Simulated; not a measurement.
**Al: geometry relaxation (part 1 of 2)**

System: Al (6 atoms in the cell).
Method: DFT PBE, scalar-relativistic, plane waves, PAW, no spin polarisation.

The structure derives from an entry of the Crystallography Open Database. It belongs to a series of runs on one base structure; here: wire along [0 0 1], 6 atoms a period.

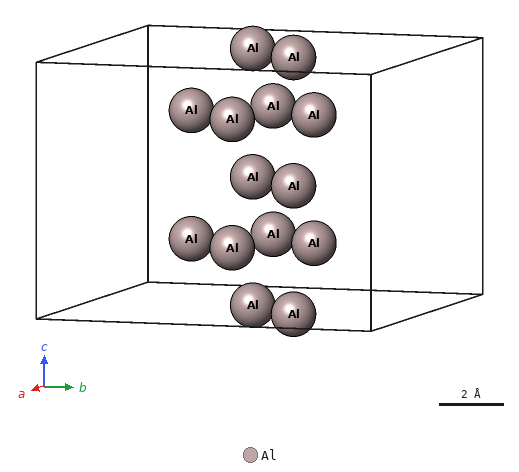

**Figure 1.** The input geometry (spheres-only view of the 2 repeat of the cell, with the vacuum cut short, seen slightly off an axis).

**The input**
```yaml
crystal:
  lattice:
    - [13.0, 0.0, 0.0]
    - [0.0, 13.3, 0.0]
    - [0.0, 0.0, 4.041456838]
  atoms:
    - { symbol: Al, position: [0.6554406476, 0.6519344676, 0.0] }
    - { symbol: Al, position: [0.3445593524, 0.5, 0.5] }
    - { symbol: Al, position: [0.6554406476, 0.5, 0.5] }
    - { symbol: Al, position: [0.5, 0.3480655324, 0.5] }
    - { symbol: Al, position: [0.5, 0.6519344676, 0.5] }
    - { symbol: Al, position: [0.5, 0.5, 0.0] }
basis:
  ecutwfc: 420
kpoints:
  mp_grid: { grid: [1, 1, 13] }
hamiltonian:
  xc: pbe
scf:
  occupations: { method: gaussian, width: 0.05 }
output:
  forces: true
  stress: true
  eigenvalues: true
  populations: true
  write_density: true
  write_potential: true
  elf: true
  volumetric_format: npy
relax:
  adjacent_minimum: "off"
  f_tol: 0.02
  max_steps: 45
  cell: { fix: [a, b, alpha, beta, gamma], stress_tol: 0.03 }
```

Run on 4 threads of Intel Xeon (Sapphire Rapids), 192 GiB of memory available, shared host.

Launched with:
```bash
dft run input.yaml --threads 4 --pin off --max-ram 11264MiB --backend cpu --events-out ev --progress --plain --runs-dir out
```

**Output**
```
Engine: dft, x86_64-unknown-linux-gnu
Pseudopotentials: kind: paw
Pseudopotential: Al, paw, valence charge 3, recommended cutoff 420 eV (normal), Al.paw
Functional definition: PBE
  parameter kappa = 0.804
  parameter beta = 0.06672455060314922
  exchange = pbe_x(kappa = kappa, mu = beta*pi^2/3)
  correlation = pbe_c(beta = beta)
Crystal: 6 atoms, lattice volume = 698.768 Å³
Basis set: ecut = 420 eV, 13627 PW (Γ), exchange–correlation on 180×180×60 points (8 copies of the dense FFT grid, shifted against one another)
Bands: 15, of which v1, the nominal top of the filled ones, is band 9 counted from 1 (8 counted from 0)
Symmetry: 2 space group operations
Space group: Pm (ITA 6), of the structure as read, at distance tolerance 8.9e-5 Å
k-points: 7 of 13
Non-local potential: Al, projectors of the file, l = 0: 2, l = 1: 2, l = 2: 1
PAW form: soft (Blöchl's): semilocal exchange-correlation on the pseudo side does not see the compensation charge
PAW one-centre angular grid: Al, 110 points (default); XC on 64 Gauss nodes
Initial density: superposition of atomic densities (neutral atoms: chi_scale 0, normalization atom), corrected by the library's trained network
Initial wavefunctions: pseudopotential atomic-orbital guess
Functional: x = pbe(κ = 0.804, μ = 0.2195149727645171), c = pbe(β = 0.06672455060314922)
SCF iter   1: F=—  HF=-3219.164048 eV  |F-HF|=—  |Δ(HF+E_count)|=         —  Δρ=2.41e-3  dr2=1.41e-1  ethr=1.77e-3  ⟨swp⟩=10.0  Hψ=854  notcnv=0
preconditioner: auto → LDOS  [metal: Δε(μ)=0.034 eV  Ē_g=4.810 eV  σ=0.050 eV  W_gap=0.33  n_scr=28 (ndim 8)  ℏωp=6.0 eV  f_vac=0.578  D(μ)=10.84/eV (n_scr^D=46)  β→1.0]
SCF iter   2: F=—  HF=-3219.141744 eV  |F-HF|=—  |Δ(HF+E_count)|=   2.23e-2  Δρ=1.03e-3  dr2=2.09e-2  ethr=7.82e-4  ⟨swp⟩=2.9  Hψ=242  notcnv=0  defer=9
SCF iter   3: F=—  HF=-3219.144039 eV  |F-HF|=—  |Δ(HF+E_count)|=   2.30e-3  Δρ=4.71e-4  dr2=1.19e-2  ethr=1.16e-4  ⟨swp⟩=2.9  Hψ=188  notcnv=0  defer=9
SCF iter   4: F=—  HF=-3219.143285 eV  |F-HF|=—  |Δ(HF+E_count)|=   7.54e-4  Δρ=2.58e-4  dr2=3.22e-3  ethr=6.63e-5  ⟨swp⟩=1.1  Hψ=97  notcnv=0  defer=9
SCF iter   5: F=—  HF=-3219.142985 eV  |F-HF|=—  |Δ(HF+E_count)|=   3.01e-4  Δρ=1.33e-4  dr2=1.19e-3  ethr=1.79e-5  ⟨swp⟩=1.7  Hψ=128  notcnv=0  defer=9
SCF iter   6: F=—  HF=-3219.142885 eV  |F-HF|=—  |Δ(HF+E_count)|=   9.96e-5  Δρ=6.04e-5  dr2=9.97e-5  ethr=6.61e-6  ⟨swp⟩=1.0  Hψ=96  notcnv=0  defer=9
SCF iter   7: F=—  HF=-3219.143037 eV  |F-HF|=—  |Δ(HF+E_count)|=   1.51e-4  Δρ=2.04e-5  dr2=1.54e-5  ethr=5.54e-7  ⟨swp⟩=2.1  Hψ=155  notcnv=0  defer=9
SCF iter   8: F=—  HF=-3219.143039 eV  |F-HF|=—  |Δ(HF+E_count)|=   2.18e-6  Δρ=8.11e-6  dr2=1.74e-6  ethr=8.57e-8  ⟨swp⟩=2.3  Hψ=151  notcnv=0  defer=9
SCF iter   9: F=—  HF=-3219.143039 eV  |F-HF|=—  |Δ(HF+E_count)|=   1.91e-7  Δρ=2.51e-6  dr2=1.77e-7  ethr=9.66e-9  ⟨swp⟩=2.4  Hψ=148  notcnv=0  defer=9
SCF iter  10: F=-3219.143039 eV  HF=-3219.143039 eV  |F-HF|=3.07e-9  |Δ(HF+E_count)|=   1.94e-8  Δρ=9.18e-7  dr2=1.75e-8  ethr=5.56e-10  ⟨swp⟩=18.6  Hψ=874  notcnv=0
SCF 1 converged in 10 iterations: F = -3219.143039 eV  dr2 = 1.75e-8
  greatest PAW one-centre occupation: 0.526 electrons in one spin orbital (limit 2), on the Al atom at site 3 (counted from 0), in its partial waves of l = 0
relax step   1: F+E_penalty+E_count = -3219.14303896 eV  Δ(F+E_penalty+E_count) = +0.000e0 eV  max|allowed force component| = 6.934e-1 eV/Å  Δτ_max = 0.0000 Å  P = -0.829 GPa  Ω = 698.768 Å³  fix = [a, b, alpha, beta, gamma]  reactions: a -0.720, b -0.718 GPa; gamma +0.223 GPa/rad  (10 SCF iters, dr2 threshold 1.00e-7 eV, accepted)
Crystal: 6 atoms, lattice volume = 679.923 Å³
Basis set: ecut = 420 eV, 13331 PW (Γ), exchange–correlation on 180×180×60 points (8 copies of the dense FFT grid, shifted against one another)
Initial density: handed on by an earlier stage of this run
Initial wavefunctions: those handed on with the density
iter 1 solved again at ethr=2.08e-3 eV; its pass at ethr=3.10e-3 eV (dr2=3.75e-1 eV) is discarded
SCF iter   1: F=—  HF=-3219.471595 eV  |F-HF|=—  |Δ(HF+E_count)|=         —  Δρ=2.96e-3  dr2=3.89e-1  ethr=2.08e-3  ⟨swp⟩=1.0  Hψ=999  notcnv=0
preconditioner: auto → LDOS  [metal: Δε(μ)=0.021 eV  Ē_g=5.097 eV  σ=0.050 eV  W_gap=0.23  n_scr=28 (ndim 8)  ℏωp=6.0 eV  f_vac=0.606  D(μ)=9.61/eV (n_scr^D=38)  β→1.0]
SCF iter   2: F=—  HF=-3219.407455 eV  |F-HF|=—  |Δ(HF+E_count)|=   6.41e-2  Δρ=2.26e-3  dr2=5.89e-2  ethr=2.08e-3  ⟨swp⟩=2.1  Hψ=182  notcnv=0
SCF iter   3: F=—  HF=-3219.404322 eV  |F-HF|=—  |Δ(HF+E_count)|=   3.13e-3  Δρ=6.38e-4  dr2=1.62e-2  ethr=3.27e-4  ⟨swp⟩=2.3  Hψ=245  notcnv=0  defer=5
SCF iter   4: F=—  HF=-3219.403305 eV  |F-HF|=—  |Δ(HF+E_count)|=   1.02e-3  Δρ=2.68e-4  dr2=3.31e-3  ethr=8.99e-5  ⟨swp⟩=1.3  Hψ=102  notcnv=0  defer=5
SCF iter   5: F=—  HF=-3219.402944 eV  |F-HF|=—  |Δ(HF+E_count)|=   3.61e-4  Δρ=9.97e-5  dr2=5.13e-4  ethr=1.84e-5  ⟨swp⟩=3.0  Hψ=162  notcnv=0  defer=5
SCF iter   6: F=—  HF=-3219.402896 eV  |F-HF|=—  |Δ(HF+E_count)|=   4.83e-5  Δρ=4.86e-5  dr2=1.45e-4  ethr=2.85e-6  ⟨swp⟩=1.0  Hψ=108  notcnv=0  defer=5
SCF iter   7: F=—  HF=-3219.402889 eV  |F-HF|=—  |Δ(HF+E_count)|=   6.40e-6  Δρ=2.10e-5  dr2=2.37e-5  ethr=8.06e-7  ⟨swp⟩=2.0  Hψ=108  notcnv=0  defer=5
SCF iter   8: F=—  HF=-3219.402889 eV  |F-HF|=—  |Δ(HF+E_count)|=   4.21e-7  Δρ=5.19e-6  dr2=1.01e-6  ethr=1.31e-7  ⟨swp⟩=2.0  Hψ=121  notcnv=0  defer=5
SCF iter   9: F=-3219.402889 eV  HF=-3219.402889 eV  |F-HF|=5.95e-9  |Δ(HF+E_count)|=   3.35e-7  Δρ=2.46e-6  dr2=1.17e-7  ethr=3.33e-9  ⟨swp⟩=17.3  Hψ=958  notcnv=0
SCF 2 converged in 9 iterations: F = -3219.402889 eV  dr2 = 1.17e-7
  greatest PAW one-centre occupation: 0.519 electrons in one spin orbital (limit 2), on the Al atom at site 1 (counted from 0), in its partial waves of l = 0
relax step   2: F+E_penalty+E_count = -3219.40288937 eV  Δ(F+E_penalty+E_count) = -2.599e-1 eV  max|allowed force component| = 1.666e-1 eV/Å  Δτ_max = 0.1281 Å  P = -0.093 GPa  Ω = 679.923 Å³  energy of the carried Pulay correction = +9.028e-4 eV  fix = [a, b, alpha, beta, gamma]  reactions: a +0.072, b +0.074 GPa; gamma -0.038 GPa/rad  (9 SCF iters, dr2 threshold 6.00e-7 eV, accepted)
Crystal: 6 atoms, lattice volume = 664.396 Å³
Basis set: ecut = 420 eV, 13003 PW (Γ), exchange–correlation on 180×180×60 points (8 copies of the dense FFT grid, shifted against one another)
iter 1 solved again at ethr=2.10e-4 eV; its pass at ethr=3.10e-3 eV (dr2=3.78e-2 eV) is discarded
SCF iter   1: F=—  HF=-3219.448745 eV  |F-HF|=—  |Δ(HF+E_count)|=         —  Δρ=1.02e-3  dr2=3.96e-2  ethr=2.10e-4  ⟨swp⟩=1.3  Hψ=903  notcnv=0
preconditioner: auto → LDOS  [insulator: Δε(μ)=0.073 eV  Ē_g=5.077 eV  σ=0.050 eV  W_gap=0.70  n_scr=28 (ndim 8)  ℏωp=6.1 eV  f_vac=0.603  D(μ)=5.28/eV (n_scr^D=20)  ε∞_Penn≈2.4  β→1.0]
SCF iter   2: F=—  HF=-3219.444715 eV  |F-HF|=—  |Δ(HF+E_count)|=   4.03e-3  Δρ=8.52e-4  dr2=1.87e-2  ethr=2.10e-4  ⟨swp⟩=3.1  Hψ=212  notcnv=0
SCF iter   3: F=—  HF=-3219.442017 eV  |F-HF|=—  |Δ(HF+E_count)|=   2.70e-3  Δρ=2.58e-4  dr2=4.00e-3  ethr=1.04e-4  ⟨swp⟩=3.0  Hψ=189  notcnv=0
SCF iter   4: F=—  HF=-3219.441759 eV  |F-HF|=—  |Δ(HF+E_count)|=   2.58e-4  Δρ=1.40e-4  dr2=1.07e-3  ethr=2.22e-5  ⟨swp⟩=1.1  Hψ=106  notcnv=0
SCF iter   5: F=—  HF=-3219.441634 eV  |F-HF|=—  |Δ(HF+E_count)|=   1.25e-4  Δρ=6.07e-5  dr2=2.26e-4  ethr=5.95e-6  ⟨swp⟩=2.1  Hψ=151  notcnv=0
SCF iter   6: F=—  HF=-3219.441574 eV  |F-HF|=—  |Δ(HF+E_count)|=   6.04e-5  Δρ=1.86e-5  dr2=1.23e-5  ethr=1.26e-6  ⟨swp⟩=1.6  Hψ=116  notcnv=0
SCF iter   7: F=—  HF=-3219.441575 eV  |F-HF|=—  |Δ(HF+E_count)|=   1.52e-6  Δρ=4.93e-6  dr2=8.25e-7  ethr=6.84e-8  ⟨swp⟩=2.4  Hψ=153  notcnv=0
SCF iter   8: F=-3219.441575 eV  HF=-3219.441576 eV  |F-HF|=8.63e-8  |Δ(HF+E_count)|=   7.28e-8  Δρ=2.17e-6  dr2=1.53e-7  ethr=3.33e-9  ⟨swp⟩=15.1  Hψ=933  notcnv=0
SCF 3 converged in 8 iterations: F = -3219.441575 eV  dr2 = 1.53e-7
  greatest PAW one-centre occupation: 0.517 electrons in one spin orbital (limit 2), on the Al atom at site 3 (counted from 0), in its partial waves of l = 0
relax step   3: F+E_penalty+E_count = -3219.44157545 eV  Δ(F+E_penalty+E_count) = -3.869e-2 eV  max|allowed force component| = 1.262e-1 eV/Å  Δτ_max = 0.0323 Å  P = -0.007 GPa  Ω = 664.396 Å³  energy of the carried Pulay correction = +1.665e-3 eV  fix = [a, b, alpha, beta, gamma]  reactions: a +0.071, b +0.072 GPa; gamma -0.072 GPa/rad  (8 SCF iters, dr2 threshold 6.00e-7 eV, accepted)
Crystal: 6 atoms, lattice volume = 653.665 Å³
Basis set: ecut = 420 eV, 12787 PW (Γ), exchange–correlation on 180×180×60 points (8 copies of the dense FFT grid, shifted against one another)
iter 1 solved again at ethr=7.11e-5 eV; its pass at ethr=3.10e-3 eV (dr2=1.28e-2 eV) is discarded
SCF iter   1: F=—  HF=-3219.447560 eV  |F-HF|=—  |Δ(HF+E_count)|=         —  Δρ=7.06e-4  dr2=1.34e-2  ethr=7.11e-5  ⟨swp⟩=1.4  Hψ=891  notcnv=0
preconditioner: auto → LDOS  [metal: Δε(μ)=0.011 eV  Ē_g=5.070 eV  σ=0.050 eV  W_gap=0.12  n_scr=32 (ndim 8)  ℏωp=6.2 eV  f_vac=0.600  D(μ)=7.97/eV (n_scr^D=28)  β→1.0]
SCF iter   2: F=—  HF=-3219.445113 eV  |F-HF|=—  |Δ(HF+E_count)|=   2.45e-3  Δρ=4.12e-4  dr2=6.43e-3  ethr=7.11e-5  ⟨swp⟩=2.9  Hψ=186  notcnv=0
SCF iter   3: F=—  HF=-3219.444735 eV  |F-HF|=—  |Δ(HF+E_count)|=   3.78e-4  Δρ=2.72e-4  dr2=2.20e-3  ethr=3.57e-5  ⟨swp⟩=2.4  Hψ=161  notcnv=0
SCF iter   4: F=—  HF=-3219.444565 eV  |F-HF|=—  |Δ(HF+E_count)|=   1.70e-4  Δρ=1.84e-4  dr2=1.58e-3  ethr=1.22e-5  ⟨swp⟩=2.0  Hψ=165  notcnv=0
SCF iter   5: F=—  HF=-3219.444386 eV  |F-HF|=—  |Δ(HF+E_count)|=   1.79e-4  Δρ=9.34e-5  dr2=4.82e-4  ethr=8.75e-6  ⟨swp⟩=1.1  Hψ=110  notcnv=0
SCF iter   6: F=—  HF=-3219.444324 eV  |F-HF|=—  |Δ(HF+E_count)|=   6.14e-5  Δρ=4.97e-5  dr2=1.83e-4  ethr=2.68e-6  ⟨swp⟩=1.4  Hψ=116  notcnv=0
SCF iter   7: F=—  HF=-3219.444314 eV  |F-HF|=—  |Δ(HF+E_count)|=   1.02e-5  Δρ=2.49e-5  dr2=3.99e-5  ethr=1.02e-6  ⟨swp⟩=1.0  Hψ=105  notcnv=0
SCF iter   8: F=—  HF=-3219.444311 eV  |F-HF|=—  |Δ(HF+E_count)|=   2.86e-6  Δρ=1.26e-5  dr2=5.59e-6  ethr=2.22e-7  ⟨swp⟩=1.6  Hψ=123  notcnv=0
SCF iter   9: F=—  HF=-3219.444311 eV  |F-HF|=—  |Δ(HF+E_count)|=   1.18e-7  Δρ=6.57e-6  dr2=1.22e-6  ethr=3.10e-8  ⟨swp⟩=1.7  Hψ=134  notcnv=0
SCF iter  10: F=-3219.444311 eV  HF=-3219.444311 eV  |F-HF|=1.16e-8  |Δ(HF+E_count)|=   3.82e-8  Δρ=2.99e-6  dr2=1.34e-7  ethr=3.33e-9  ⟨swp⟩=13.7  Hψ=873  notcnv=0
SCF 4 converged in 10 iterations: F = -3219.444311 eV  dr2 = 1.34e-7
  greatest PAW one-centre occupation: 0.516 electrons in one spin orbital (limit 2), on the Al atom at site 3 (counted from 0), in its partial waves of l = 0
relax step   4: F+E_penalty+E_count = -3219.44431120 eV  Δ(F+E_penalty+E_count) = -2.736e-3 eV  max|allowed force component| = 1.026e-1 eV/Å  Δτ_max = 0.0338 Å  P = -0.018 GPa  Ω = 653.665 Å³  energy of the carried Pulay correction = +2.203e-3 eV  fix = [a, b, alpha, beta, gamma]  reactions: a -0.080, b -0.081 GPa; gamma +0.107 GPa/rad  (10 SCF iters, dr2 threshold 6.00e-7 eV, accepted)
Crystal: 6 atoms, lattice volume = 657.432 Å³
Basis set: ecut = 420 eV, 12907 PW (Γ), exchange–correlation on 180×180×60 points (8 copies of the dense FFT grid, shifted against one another)
iter 1 solved again at ethr=9.08e-6 eV; its pass at ethr=3.10e-3 eV (dr2=1.63e-3 eV) is discarded
SCF iter   1: F=—  HF=-3219.450228 eV  |F-HF|=—  |Δ(HF+E_count)|=         —  Δρ=2.83e-4  dr2=1.75e-3  ethr=9.08e-6  ⟨swp⟩=2.0  Hψ=838  notcnv=0
preconditioner: auto → LDOS  [metal: Δε(μ)=0.027 eV  Ē_g=5.062 eV  σ=0.050 eV  W_gap=0.30  n_scr=32 (ndim 8)  ℏωp=6.1 eV  f_vac=0.603  D(μ)=7.54/eV (n_scr^D=26)  β→1.0]
SCF iter   2: F=—  HF=-3219.449848 eV  |F-HF|=—  |Δ(HF+E_count)|=   3.80e-4  Δρ=1.56e-4  dr2=4.80e-4  ethr=9.08e-6  ⟨swp⟩=2.6  Hψ=167  notcnv=0
SCF iter   3: F=—  HF=-3219.449791 eV  |F-HF|=—  |Δ(HF+E_count)|=   5.65e-5  Δρ=6.99e-5  dr2=2.42e-4  ethr=2.67e-6  ⟨swp⟩=2.7  Hψ=173  notcnv=0
SCF iter   4: F=—  HF=-3219.449774 eV  |F-HF|=—  |Δ(HF+E_count)|=   1.75e-5  Δρ=4.61e-5  dr2=7.74e-5  ethr=1.34e-6  ⟨swp⟩=1.0  Hψ=105  notcnv=0
SCF iter   5: F=—  HF=-3219.449766 eV  |F-HF|=—  |Δ(HF+E_count)|=   7.89e-6  Δρ=2.61e-5  dr2=3.68e-5  ethr=4.30e-7  ⟨swp⟩=1.9  Hψ=140  notcnv=0
SCF iter   6: F=—  HF=-3219.449763 eV  |F-HF|=—  |Δ(HF+E_count)|=   3.10e-6  Δρ=1.22e-5  dr2=8.81e-6  ethr=2.04e-7  ⟨swp⟩=1.0  Hψ=105  notcnv=0
SCF iter   7: F=—  HF=-3219.449763 eV  |F-HF|=—  |Δ(HF+E_count)|=   2.70e-7  Δρ=5.82e-6  dr2=2.30e-6  ethr=4.89e-8  ⟨swp⟩=2.0  Hψ=144  notcnv=0
SCF iter   8: F=-3219.449762 eV  HF=-3219.449762 eV  |F-HF|=3.56e-7  |Δ(HF+E_count)|=   1.81e-7  Δρ=2.84e-6  dr2=4.56e-7  ethr=3.33e-9  ⟨swp⟩=13.3  Hψ=862  notcnv=0
SCF 5 converged in 8 iterations: F = -3219.449762 eV  dr2 = 4.56e-7
relax step   5: F+E_penalty+E_count = -3219.44976212 eV  Δ(F+E_penalty+E_count) = -5.451e-3 eV  max|allowed force component| = 1.649e-2 eV/Å  Δτ_max = 0.0232 Å  P = -0.003 GPa  Ω = 657.432 Å³  energy of the carried Pulay correction = +2.013e-3 eV  fix = [a, b, alpha, beta, gamma]  reactions: a -0.003, b -0.002 GPa; gamma +0.011 GPa/rad  (8 SCF iters, dr2 threshold 6.00e-7 eV, accepted)
Basis set: ecut = 420 eV, 12907 PW (Γ), exchange–correlation on 180×180×54 points (8 copies of the dense FFT grid, shifted against one another)
Initial wavefunctions: pseudopotential atomic-orbital guess (no wavefunctions were taken with the density)
iter 1 solved again at ethr=6.23e-7 eV; its pass at ethr=3.10e-3 eV (dr2=1.12e-4 eV) is discarded
SCF iter   1: F=—  HF=-3219.448614 eV  |F-HF|=—  |Δ(HF+E_count)|=         —  Δρ=1.55e-5  dr2=4.92e-7  ethr=6.23e-7  ⟨swp⟩=3.6  Hψ=1206  notcnv=0
preconditioner: auto → LDOS  [metal: Δε(μ)=0.029 eV  Ē_g=5.066 eV  σ=0.050 eV  W_gap=0.31  n_scr=32 (ndim 8)  ℏωp=6.1 eV  f_vac=0.602  D(μ)=7.48/eV (n_scr^D=26)  β→1.0]
SCF iter   2: F=—  HF=-3219.448563 eV  |F-HF|=—  |Δ(HF+E_count)|=   5.11e-5  Δρ=2.35e-6  dr2=2.03e-7  ethr=2.74e-9  ⟨swp⟩=2.6  Hψ=187  notcnv=0
SCF iter   3: F=—  HF=-3219.448563 eV  |F-HF|=—  |Δ(HF+E_count)|=   4.68e-9  Δρ=1.58e-6  dr2=1.64e-7  ethr=1.13e-9  ⟨swp⟩=2.4  Hψ=156  notcnv=0
SCF iter   4: F=—  HF=-3219.448563 eV  |F-HF|=—  |Δ(HF+E_count)|=   9.04e-9  Δρ=1.07e-6  dr2=5.11e-8  ethr=9.10e-10  ⟨swp⟩=1.3  Hψ=107  notcnv=0
SCF iter   5: F=—  HF=-3219.448563 eV  |F-HF|=—  |Δ(HF+E_count)|=   3.21e-9  Δρ=5.46e-7  dr2=1.70e-8  ethr=2.84e-10  ⟨swp⟩=1.3  Hψ=107  notcnv=0
SCF iter   6: F=—  HF=-3219.448563 eV  |F-HF|=—  |Δ(HF+E_count)|=   1.25e-9  Δρ=2.65e-7  dr2=3.49e-9  ethr=9.47e-11  ⟨swp⟩=1.7  Hψ=129  notcnv=0
SCF iter   7: F=—  HF=-3219.448563 eV  |F-HF|=—  |Δ(HF+E_count)|=  1.47e-10  Δρ=1.69e-7  dr2=9.97e-10  ethr=1.94e-11  ⟨swp⟩=1.0  Hψ=105  notcnv=0
SCF iter   8: F=—  HF=-3219.448563 eV  |F-HF|=—  |Δ(HF+E_count)|=  4.68e-11  Δρ=8.87e-8  dr2=3.25e-10  ethr=5.54e-12  ⟨swp⟩=2.3  Hψ=147  notcnv=0
SCF iter   9: F=—  HF=-3219.448563 eV  |F-HF|=—  |Δ(HF+E_count)|=  2.18e-11  Δρ=3.56e-8  dr2=2.49e-11  ethr=1.80e-12  ⟨swp⟩=2.3  Hψ=150  notcnv=0
SCF iter  10: F=-3219.448563 eV  HF=-3219.448563 eV  |F-HF|=4.55e-13  |Δ(HF+E_count)|=  9.09e-13  Δρ=1.30e-8  dr2=2.59e-12  ethr=1.00e-12  ⟨swp⟩=8.4  Hψ=563  notcnv=0
SCF 6 converged in 10 iterations: F = -3219.448563 eV  dr2 = 2.59e-12
relax step   6: F+E_penalty+E_count = -3219.44856283 eV  Δ(F+E_penalty+E_count) = +1.199e-3 eV  max|allowed force component| = 1.637e-2 eV/Å  Δτ_max = 0.0000 Å  P = -0.006 GPa  Ω = 657.432 Å³  fix = [a, b, alpha, beta, gamma]  reactions: a -0.005, b -0.005 GPa; gamma +0.011 GPa/rad  stress off target by 9.03e-3 GPa on what of the cell is left free  SCF on the basis re-selected at this cell (its energy is not comparable with the rows above)  (10 SCF iters)
```

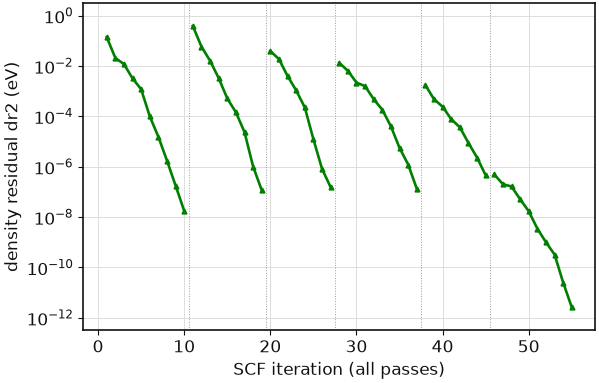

**Figure 2.** Convergence of the self-consistent field: density residual dr2 against the SCF iteration. The dotted lines part the SCF passes of the relaxation: geometry steps, rejected trials and re-solves on a re-selected basis. The 6 passes take 8 to 10 iterations each, 55 in all.

Timing: the PBE cell relaxation behind this (6 atoms in its input) needed 25 s of wall time on 4 threads of Intel Xeon Platinum 8488C (Sapphire Rapids). The machine was shared with other jobs. The program was a development build.
